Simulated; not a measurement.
# LaMnSbO: parallel and opposed starts, part 2 of 2

Does LaMnSbO prefer parallel or opposed moments?

Plane-wave spin-polarised DFT; first run at LDA; each input names its own settings.

So far, largest site moment (μB): step 2 (order 1, typed as ferro ++) 3.86; step 3 (start 2: antiferro +−) 3.83.

## (4) Order 3, typed as antiferro q=(0,1/2,0) +−+− (continued)

Level of this step: LDA; plane-wave spin-polarised DFT, collinear, default PAW files, self-consistent single point.

Site moment by atom:

```
atom  site moment (μB)
 La1              0.00
 La2              0.00
 La3              0.00
 La4              0.00
 Mn5              3.82
 Mn6             -3.82
 Mn7              3.82
 Mn8             -3.82
 Sb9              0.00
Sb10              0.00
Sb11              0.00
Sb12              0.00
 O13              0.00
 O14              0.00
 O15              0.00
 O16              0.00
```

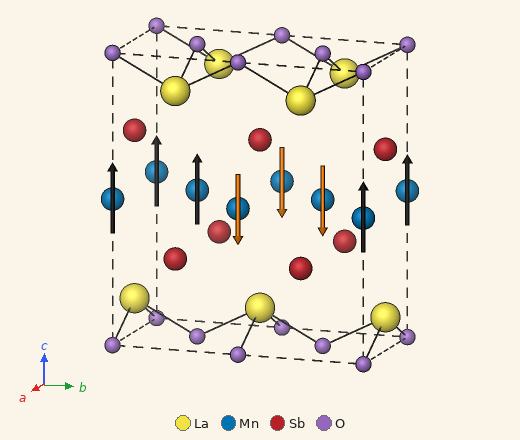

Site moment as arrows, the longest 3.82 μB. Up and down stand for the sign. Arrows give size and sign along the axis of quantisation, drawn up and down the page. The two directions have two colours. Some periodic images of atoms are drawn too.

The run ends antiferromagnetic, with moments up to 3.82 μB, 47.1 meV an atom below the first run in free energy.

## (5) Run 4 (antiferro q=(1/2,1/2,0) +−+−)

The density is converged from the given moments; the state reached depends on that start.

This order needs a doubled cell of 16 atoms.

This run holds the same structure in another cell (a 4.320 → 8.640 Å, b 8.640 → 6.109 Å, γ 90.0 → 45.0°).

File input.yaml:

```yaml
crystal:
  lattice:
    - [8.640132, 0.0, 0.0]
    - [4.320066, 4.320066, 0.0]
    - [0.0, 0.0, 9.729454]
  atoms:
    - { symbol: La, position: [0.75, 0.5, 0.885753] }
    - { symbol: La, position: [0.25, 0.5, 0.885753] }
    - { symbol: La, position: [0.25, 0.0, 0.114247] }
    - { symbol: La, position: [0.75, 0.0, 0.114247] }
    - { symbol: Mn, position: [0.0, 0.0, 0.5], spin: 3.5 }
    - { symbol: Mn, position: [0.5, 0.0, 0.5], spin: -3.5 }
    - { symbol: Mn, position: [0.0, 0.5, 0.5], spin: 3.5 }
    - { symbol: Mn, position: [0.5, 0.5, 0.5], spin: -3.5 }
    - { symbol: Sb, position: [0.25, 0.0, 0.688779] }
    - { symbol: Sb, position: [0.75, 0.0, 0.688779] }
    - { symbol: Sb, position: [0.75, 0.5, 0.311221] }
    - { symbol: Sb, position: [0.25, 0.5, 0.311221] }
    - { symbol: O, position: [0.0, 0.5, 0.0] }
    - { symbol: O, position: [0.5, 0.5, 0.0] }
    - { symbol: O, position: [0.0, 0.0, 0.0] }
    - { symbol: O, position: [0.5, 0.0, 0.0] }
magnetization:
  spin_polarized: true
kpoints:
  mp_grid: { grid: [5, 10, 4] }
hamiltonian:
  xc: lda
scf:
  occupations: { method: fermi_dirac, width: 0.05 }
  lower_state_search: "off"
checkpoint:
  write: ground.run
  compress: false
  write_wavefunctions: false
  write_every: 100000
```

Run with:

```console
dft run input.yaml --threads 4 --pin off --max-ram 8192MiB --backend cpu --events-out ev --progress --plain --runs-dir out
```

Numbers of over 12 decimals in the logs are rounded to 6 here.

The program printed:

```text
[...]
Crystal: 16 atoms, lattice volume = 363.161 Å³
Basis set: ecut = 420 eV, 7061 PW (Γ)
Bands: 122, of which v1, the nominal top of the filled ones, is band 94 counted from 1 (93 counted from 0)
Symmetry: 8 space group operations
[...]
k-points: 54 of 200
[...]
Starting moments: Σ|m| = 14 μB on 4 of 16 sites
[...]
Free energy (F): -67247.661472 eV
[...]
Internal energy: -67247.643981 eV  (E = F + TS)
E sigma→0 (E₀):  -67247.652726 eV
Entropy (-TS):   -0.017491 eV (-1.093 meV/atom)
Fermi energy:    10.109395 eV
[...]
[key lines of the parts left out:]
SCF converged after 16 iterations
Magnetization: 0.0000 μB (94.0000 up, 94.0000 down)
```

Elapsed: 79 s, on 4 threads of Arm Neoverse V1, shared host; peak memory 3.1 GiB; 5.3 min of CPU time.

The run ends antiferromagnetic, with moments up to 3.85 μB, 55.1 meV an atom below the first run in free energy.

## (6) Energies of the orders

Lowest of the starts tried; no proof of the ground state. Ranking, by row:

```
                 typed order        final state  order kept  energy over the lowest (meV an atom)  energy (meV a magnetic atom)  largest moment (μB)  net moment (μB a cell)  atoms
                antiferro +-  antiferromagnetic         yes                                     0                             0                3.827                       0      8
antiferro q=(1/2,1/2,0) +-+-  antiferromagnetic         yes                                 20.44                         81.76                3.846                       0     16
  antiferro q=(0,1/2,0) +-+-  antiferromagnetic         yes                                 28.37                         113.5                3.823                       0     16
                    ferro ++      ferromagnetic         yes                                  75.5                           302                3.863                   8.288      8
```

## (7) Against a Heisenberg model

Couplings from a run on the lowest state (constrained moments), the nearest shells, then any above a tenth of the largest J:

```
 pair  distance (Å)  mean J (meV)  range within the shell (meV)
Mn–Mn          3.05         -42.2                             0
Mn–Mn          4.32         -24.9                             0
Mn–Mn          6.11          1.90                             0
Mn–Mn          6.83        -0.547                             0
Mn–Mn          8.64         0.646                             0
Mn–Mn          9.16         0.388                             0
Mn–Mn          9.66        0.0529                             0
Mn–Mn          9.73       -0.0486                             0
```

With E = −Σ J e·e over ordered pairs, summed pair by pair out to 11.49 Å, the orders cost (meV a magnetic atom):

```
                 typed order  self-consistent  from the couplings
                antiferro +-              0.0                 0.0
antiferro q=(1/2,1/2,0) +-+-             81.8               -29.1
  antiferro q=(0,1/2,0) +-+-            113.5                84.5
                    ferro ++            302.0               339.7
```

## (8) What came out

* lowest state found: antiferromagnetic (typed antiferro +−)
* largest site moment in that state: 3.83 μB
* net moment a cell in that state: 0 μB
* next state: antiferromagnetic, 81.8 meV a magnetic atom higher

**Reading.** Of the runs that finished, the antiferromagnetic state from the start «antiferro +−» lies lowest, with moments up to 3.83 μB, 82 meV a magnetic atom below the next, another antiferromagnetic state. The moments on Mn change by no more than 2 % between the orders, so they keep their size. A coupling run on the lowest state with moments reads a negative rotation (-57 meV a cell at q = (-0.50, -0.50, -0.50) of its cell, a point of a coarse mesh), so another order, collinear or not, may lie lower; for orders in the ranking the self-consistent energies outweigh this reading. The couplings rank the orders otherwise than the self-consistent runs; why was not tested.

Caveats: Only free energies at a smearing of 0.05 eV are compared; with states at the Fermi level the differences shift at zero width. Only 4 distinct collinear end states were compared; further patterns, canted and longer-period orders are not in the ranking. The cell is a computed entry of a database, at its computed volume; whether it is the phase that this substance takes at low temperature was not checked, so the results belong to this structure alone. The program's own search for lower states was off in the run that this rests on.

[Logs and program files are shortened in this print: banners, set-up blocks, solver, clock and traceback lines can be left out without a mark of their own.]

[Logs are printed without paths, hosts, clocks, repeated set-up lines and the standing remarks that a program may print on its own settings, such as how far it seeks lower states.]

[Hosts, paths, dates, database ids (printed as entryN), source tags and the programs' standing remarks are cut or masked in the printed files.]

[Where a cell is said to come from a database of computed structures, the database is the Materials Project.]
